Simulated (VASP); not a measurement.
# Which native defect does ZrC form most easily?, part 2 of 6

Aim: formation energies of the vacancies and antisites of ZrC, in the two limits of its composition. The start is a cell from a database of measured crystal structures.

VASP 6.6.1, plane waves and PAW; the level of theory is named at each step.

Still holding for the runs below: The k-mesh is coarse for a metal.

So far. Step 2 (Relaxing the host crystal): The run ended after 3 ionic steps, 0.026 eV below its first step, once forces and stress met EDIFFG = -0.02.

The database entry behind the starting cell differs from later determinations by our own check (an axis about 0.7 % long against later determinations), so it need not match the best structure at ambient conditions.

## (3) The supercell without the defect

Level of this step: PBEsol; plane waves and PAW (Zr_sv, C) (VASP).

System of this step: ZrC. The cell holds 54 atoms: 27 Zr and 27 C. Its edges and angles: a = 9.910 Å, b = 9.910 Å, c = 9.910 Å, α = 60.0°, β = 60.0°, γ = 60.0°. It derives from ZrC.

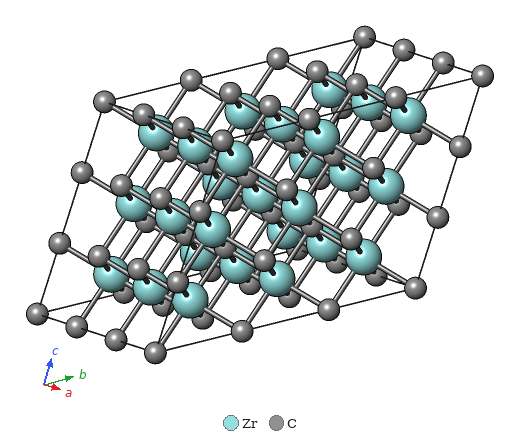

The cell of this step (zirconium light teal, carbon grey). Bonds to atoms that aren't drawn are left out. Some periodic images of atoms are drawn too.

The same cell, mesh and cutoff without the defect give the energy to subtract and, in a gapped host, the band edges to count from, so that most errors cancel.

INCAR

```
SYSTEM = ZrC
PREC = Normal
ENCUT = 400
EDIFF = 1E-05
NELM = 120
ISMEAR = 1
SIGMA = 0.2
LREAL = Auto
ALGO = Fast
GGA = PS
NBANDS = 256
LASPH = .TRUE.
LORBIT = 11
LWAVE = .FALSE.
LCHARG = .FALSE.
KPAR = 4
NCORE = 2
```

POSCAR

```
ZrC
1.0
    0.0000000000      7.0072393374      7.0072393374
    7.0072393374      0.0000000000      7.0072393374
    7.0072393374      7.0072393374      0.0000000000
Zr C
27 27
Direct
    0.1666666667      0.1666666667      0.1666666667
    0.1666666667      0.1666666667      0.5000000000
    0.1666666667      0.1666666667      0.8333333333
    0.1666666667      0.5000000000      0.1666666667
    0.1666666667      0.5000000000      0.5000000000
    0.1666666667      0.5000000000      0.8333333333
    0.1666666667      0.8333333333      0.1666666667
    0.1666666667      0.8333333333      0.5000000000
    0.1666666667      0.8333333333      0.8333333333
    0.5000000000      0.1666666667      0.1666666667
    0.5000000000      0.1666666667      0.5000000000
    0.5000000000      0.1666666667      0.8333333333
    0.5000000000      0.5000000000      0.1666666667
    0.5000000000      0.5000000000      0.5000000000
    0.5000000000      0.5000000000      0.8333333333
    0.5000000000      0.8333333333      0.1666666667
    0.5000000000      0.8333333333      0.5000000000
    0.5000000000      0.8333333333      0.8333333333
    0.8333333333      0.1666666667      0.1666666667
    0.8333333333      0.1666666667      0.5000000000
    0.8333333333      0.1666666667      0.8333333333
    0.8333333333      0.5000000000      0.1666666667
    0.8333333333      0.5000000000      0.5000000000
    0.8333333333      0.5000000000      0.8333333333
    0.8333333333      0.8333333333      0.1666666667
    0.8333333333      0.8333333333      0.5000000000
    0.8333333333      0.8333333333      0.8333333333
    0.0000000000      0.0000000000      0.0000000000
    0.0000000000      0.0000000000      0.3333333333
    0.0000000000      0.0000000000      0.6666666667
    0.0000000000      0.3333333333      0.0000000000
    0.0000000000      0.3333333333      0.3333333333
    0.0000000000      0.3333333333      0.6666666667
    0.0000000000      0.6666666667      0.0000000000
    0.0000000000      0.6666666667      0.3333333333
    0.0000000000      0.6666666667      0.6666666667
    0.3333333333      0.0000000000      0.0000000000
    0.3333333333      0.0000000000      0.3333333333
    0.3333333333      0.0000000000      0.6666666667
    0.3333333333      0.3333333333      0.0000000000
    0.3333333333      0.3333333333      0.3333333333
    0.3333333333      0.3333333333      0.6666666667
    0.3333333333      0.6666666667      0.0000000000
    0.3333333333      0.6666666667      0.3333333333
    0.3333333333      0.6666666667      0.6666666667
    0.6666666667      0.0000000000      0.0000000000
    0.6666666667      0.0000000000      0.3333333333
    0.6666666667      0.0000000000      0.6666666667
    0.6666666667      0.3333333333      0.0000000000
    0.6666666667      0.3333333333      0.3333333333
    0.6666666667      0.3333333333      0.6666666667
    0.6666666667      0.6666666667      0.0000000000
    0.6666666667      0.6666666667      0.3333333333
    0.6666666667      0.6666666667      0.6666666667
```

KPOINTS

```
Automatic mesh
0
Gamma
3 3 3
0 0 0
```

PAW data sets: Zr_sv and C (PBE family, release 64).

On the command line:

```sh
> mpirun -np 8 vasp_std
```

The program printed:

```text
[banner, memory and clock lines left out]
running    8 mpi-ranks, on    1 nodes
 distrk:  each k-point on    2 cores,    4 groups
 distr:  one band on    2 cores,    1 groups

 POSCAR found type information on POSCAR ZrC
 POSCAR found :  2 types and      54 ions
 [... a notice as in an earlier step ...]

 LDA part: xc-table for (Slater+PW92), standard interpolation
 POSCAR, INCAR and KPOINTS ok, starting setup
 FFT: planning ... GRIDC
 FFT: planning ... GRID_SOFT
 FFT: planning ... GRID
 WAVECAR not read
 entering main loop
       N       E                     dE             d eps       ncg     rms          rms(c)
DAV:   1     0.380671950146E+04    0.38067E+04   -0.19679E+05  2048   0.141E+03
DAV:   2    -0.190083231113E+03   -0.39968E+04   -0.38572E+04  2328   0.453E+02
DAV:   3    -0.605844947851E+03   -0.41576E+03   -0.40477E+03  3000   0.117E+02
DAV:   4    -0.639431656442E+03   -0.33587E+02   -0.33522E+02  2936   0.288E+01
DAV:   5    -0.641681852885E+03   -0.22502E+01   -0.22500E+01  2840   0.643E+00    0.112E+02
RMM:   6    -0.552220167705E+03    0.89462E+02   -0.45902E+02  2433   0.274E+01    0.526E+01
RMM:   7    -0.555145134876E+03   -0.29250E+01   -0.56721E+01  2835   0.108E+01    0.218E+01
RMM:   8    -0.555195962472E+03   -0.50828E-01   -0.86735E+00  3009   0.422E+00    0.292E+00
RMM:   9    -0.555505117240E+03   -0.30915E+00   -0.39084E+00  3287   0.215E+00    0.201E+00
RMM:  10    -0.555544728140E+03   -0.39611E-01   -0.10514E+00  2814   0.163E+00    0.920E-01
RMM:  11    -0.555572617829E+03   -0.27890E-01   -0.41869E-01  3117   0.834E-01    0.829E-01
RMM:  12    -0.555585634922E+03   -0.13017E-01   -0.13214E-01  3541   0.431E-01    0.824E-01
RMM:  13    -0.555592013498E+03   -0.63786E-02   -0.51743E-02  3720   0.268E-01    0.126E+00
RMM:  14    -0.555589246755E+03    0.27667E-02   -0.16053E-02  3291   0.277E-01    0.610E-01
RMM:  15    -0.555588684690E+03    0.56206E-03   -0.10196E-02  3453   0.189E-01    0.261E-01
RMM:  16    -0.555588845851E+03   -0.16116E-03   -0.38272E-03  3501   0.103E-01    0.197E-01
RMM:  17    -0.555589038843E+03   -0.19299E-03   -0.16431E-03  3495   0.645E-02    0.251E-01
RMM:  18    -0.555589140706E+03   -0.10186E-03   -0.96530E-04  3171   0.345E-02    0.193E-01
WARNING in EDDRMM: call to ZHEGV failed, returncode =   8  4     40
RMM:  19    -0.555589129044E+03    0.11662E-04   -0.65402E-04  2893   0.371E-02    0.817E-02
RMM:  20    -0.555589144547E+03   -0.15503E-04   -0.47064E-04  2781   0.268E-02    0.318E-02
RMM:  21    -0.555589170459E+03   -0.25912E-04   -0.37744E-04  2173   0.172E-02    0.124E-02
RMM:  22    -0.555589191786E+03   -0.21327E-04   -0.29399E-04  2030   0.141E-02    0.409E-03
RMM:  23    -0.555589211826E+03   -0.20040E-04   -0.24896E-04  1778   0.105E-02    0.241E-03
WARNING in EDDRMM: call to ZHEGV failed, returncode =   8  4     37
RMM:  24    -0.555589227304E+03   -0.15478E-04   -0.18707E-04  1467   0.865E-03    0.248E-03
RMM:  25    -0.555589241799E+03   -0.14495E-04   -0.18037E-04  1378   0.776E-03    0.145E-03
RMM:  26    -0.555589252631E+03   -0.10832E-04   -0.13692E-04  1227   0.694E-03    0.131E-03
RMM:  27    -0.555589264123E+03   -0.11493E-04   -0.14059E-04  1359   0.649E-03    0.205E-03
RMM:  28    -0.555589272249E+03   -0.81258E-05   -0.10454E-04  1093   0.585E-03    0.281E-03
RMM:  29    -0.555589280992E+03   -0.87425E-05   -0.10938E-04  1135   0.555E-03    0.340E-03
WARNING in EDDRMM: call to ZHEGV failed, returncode =   6  3    228
RMM:  30    -0.555589287091E+03   -0.60994E-05   -0.78322E-05   957   0.507E-03
   1 F= -.55558929E+03 E0= -.55559737E+03  d E =0.242548E-01
```

Elapsed: 1.9 min, on 8 MPI ranks of AMD EPYC 7R43, shared host; peak memory 2.5 GiB.

From OUTCAR (step 3):

```text
  LATTYP: Found a face centered cubic cell.
 ALAT       =    14.0144786748

The static configuration has the point symmetry O_h .

 Found      4 irreducible k-points:

   k-points           NKPTS =      4   k-points in BZ     NKDIM =      4   number of bands    NBANDS=    256

   dimension x,y,z NGX =    48 NGY =   48 NGZ =   48
   dimension x,y,z NGXF=    96 NGYF=   96 NGZF=   96

   ENCUT  =  400.0 eV  29.40 Ry    5.42 a.u.  16.16 16.16 16.16*2*pi/ulx,y,z

   NELECT =     432.0000    total number of electrons

 E-fermi :   9.7021

 k-point     1 :       0.0000    0.0000    0.0000
  band No.  band energies     occupation
    ...
    215       9.4616      2.07076
    216       9.4616      2.07076
    217       9.4616      2.07076
    218       9.4616      2.07076
    219       9.4616      2.07076
    220      10.6680     -0.00000
    221      10.6688     -0.00000
    222      10.6688     -0.00000
    223      10.7710     -0.00000
    224      10.7710     -0.00000
    ...

 k-point     2 :       0.3333    0.0000    0.0000
  band No.  band energies     occupation
    ...
    212       9.0982      2.00017
    213       9.0986      2.00017
    214       9.1442      2.00058
    215       9.4801      2.06618
    216       9.4805      2.06599
    217       9.9875     -0.06148
    218       9.9878     -0.06135
    219       9.9878     -0.06135
    220      10.0752     -0.02406
    221      10.0754     -0.02401
    ...

  Total       -4.4647443     -4.4647443     -4.4647443     -0.0000000      0.0000000     -0.0000000
  in kB      -10.3952831    -10.3952831    -10.3952831     -0.0000000      0.0000000     -0.0000000
  external PRESSURE =     -10.3952831 kB  Pullay stress =       0.0000000 kB

  energy-cutoff  :      400.00
  volume of cell :      688.13
      direct lattice vectors                 reciprocal lattice vectors
     0.000000000  7.007239337  7.007239337    -0.071354777  0.071354777  0.071354777
     7.007239337  0.000000000  7.007239337     0.071354777 -0.071354777  0.071354777
     7.007239337  7.007239337  0.000000000     0.071354777  0.071354777 -0.071354777

 POSITION                                       TOTAL-FORCE (eV/Angst)
 -----------------------------------------------------------------------------------
      2.33575      2.33575      2.33575        -0.000000      0.000000      0.000000
      4.67149      4.67149      2.33575        -0.000000     -0.000000      0.000000
      7.00724      7.00724      2.33575         0.000000     -0.000000      0.000000
      4.67149      2.33575      4.67149         0.000000      0.000000     -0.000000
      7.00724      4.67149      4.67149         0.000000      0.000000     -0.000000
      9.34299      7.00724      4.67149        -0.000000     -0.000000      0.000000
      7.00724      2.33575      7.00724         0.000000      0.000000      0.000000
      9.34299      4.67149      7.00724        -0.000000      0.000000     -0.000000
     11.67873      7.00724      7.00724         0.000000     -0.000000     -0.000000
      2.33575      4.67149      4.67149        -0.000000     -0.000000      0.000000
      4.67149      7.00724      4.67149        -0.000000     -0.000000      0.000000
      7.00724      9.34299      4.67149         0.000000     -0.000000      0.000000
      4.67149      4.67149      7.00724         0.000000      0.000000     -0.000000
      7.00724      7.00724      7.00724         0.000000      0.000000      0.000000
      9.34299      9.34299      7.00724        -0.000000     -0.000000      0.000000
      7.00724      4.67149      9.34299        -0.000000      0.000000     -0.000000
      9.34299      7.00724      9.34299        -0.000000      0.000000     -0.000000
     11.67873      9.34299      9.34299         0.000000      0.000000      0.000000
      2.33575      7.00724      7.00724        -0.000000     -0.000000      0.000000
      4.67149      9.34299      7.00724        -0.000000     -0.000000      0.000000
      7.00724     11.67873      7.00724         0.000000      0.000000     -0.000000
      4.67149      7.00724      9.34299        -0.000000     -0.000000     -0.000000
      7.00724      9.34299      9.34299         0.000000     -0.000000     -0.000000
      9.34299     11.67873      9.34299        -0.000000      0.000000     -0.000000
      7.00724      7.00724     11.67873        -0.000000      0.000000      0.000000
      9.34299      9.34299     11.67873         0.000000      0.000000      0.000000
     11.67873     11.67873     11.67873         0.000000      0.000000      0.000000
      0.00000      0.00000      0.00000         0.000000      0.000000     -0.000000
      2.33575      2.33575      0.00000         0.000000      0.000000     -0.000000
      4.67149      4.67149      0.00000        -0.000000      0.000000     -0.000000
      2.33575      0.00000      2.33575         0.000000     -0.000000     -0.000000
      4.67149      2.33575      2.33575        -0.000000     -0.000000     -0.000000
      7.00724      4.67149      2.33575         0.000000      0.000000     -0.000000
      4.67149      0.00000      4.67149         0.000000      0.000000     -0.000000
      7.00724      2.33575      4.67149        -0.000000      0.000000     -0.000000
      9.34299      4.67149      4.67149         0.000000     -0.000000     -0.000000
      0.00000      2.33575      2.33575        -0.000000      0.000000     -0.000000
      2.33575      4.67149      2.33575        -0.000000      0.000000     -0.000000
[...]
-----------------------------------------------------------------------------------
    total drift:                               -0.000000     -0.000000     -0.000000

  FREE ENERGIE OF THE ION-ELECTRON SYSTEM (eV)
  ---------------------------------------------------
  free  energy   TOTEN  =      -555.5892870911 eV

  energy  without entropy=     -555.6135418944  energy(sigma->0) =     -555.59737203

 total charge
# of ion       s       p       d       tot
------------------------------------------
    1        2.180   6.045   1.665   9.890
    2        2.180   6.045   1.665   9.890
    3        2.180   6.045   1.665   9.890
    4        2.180   6.045   1.665   9.890
    5        2.180   6.045   1.665   9.890
    6        2.180   6.045   1.665   9.890
    7        2.180   6.045   1.665   9.890
    8        2.180   6.045   1.665   9.890
    9        2.180   6.045   1.665   9.890
   10        2.180   6.045   1.665   9.890
   11        2.180   6.045   1.665   9.890
   12        2.180   6.045   1.665   9.890
   13        2.180   6.045   1.665   9.890
   14        2.180   6.045   1.665   9.890
   15        2.180   6.045   1.665   9.890
   16        2.180   6.045   1.665   9.890
   17        2.180   6.045   1.665   9.890
   18        2.180   6.045   1.665   9.890
   19        2.180   6.045   1.665   9.890
   20        2.180   6.045   1.665   9.890
   21        2.180   6.045   1.665   9.890
   22        2.180   6.045   1.665   9.890
   23        2.180   6.045   1.665   9.890
   24        2.180   6.045   1.665   9.890
   25        2.180   6.045   1.665   9.890
   26        2.180   6.045   1.665   9.890
   27        2.180   6.045   1.665   9.890
   28        0.884   1.475   0.000   2.359
   29        0.884   1.475   0.000   2.359
   30        0.884   1.475   0.000   2.359
   31        0.884   1.475   0.000   2.359
   32        0.884   1.475   0.000   2.359
   33        0.884   1.475   0.000   2.359
   34        0.884   1.475   0.000   2.359
   35        0.884   1.475   0.000   2.359
   36        0.884   1.475   0.000   2.359
   37        0.884   1.475   0.000   2.359
[...]
--------------------------------------------------
tot         82.736 203.042  44.953 330.731

[... 1 part as in an earlier step ...]

[... 5 further parts left out ...]
```

This step gave:

| Quantity | Value |
| --- | --- |
| electronic cycles | 30 |
| electrons | 432 |
| free energy (TOTEN) | -555.5893 eV |
| energy at zero smearing | -555.5974 eV |
| Fermi energy | 9.702 eV |

At this cutoff and mesh the cell shows a pressure of -1.0 GPa, where the relaxation had removed it: an error of the smaller basis, which host and defect cells share.

The host is treated as a metal, as its relaxation found a gap under 0.3 eV or none, and only the neutral defect is run.

(Part 2 of 6 ends here.)

[Lines on the potential files, build, host, timing and source positions are cut from VASP's logs without a mark.]

[Logs are printed without paths, hosts, clocks, repeated set-up lines and the standing remarks that a program may print on its own settings, such as how far it seeks lower states.]

[Hosts, paths, dates, database ids (printed as entryN), source tags and the programs' standing remarks are cut or masked in the printed files.]

[Runs that stopped without an error message from VASP are left out.]

[In band tables of VASP the shares of atoms and orbitals are scaled to a sum of 1 inside the atoms' spheres.]
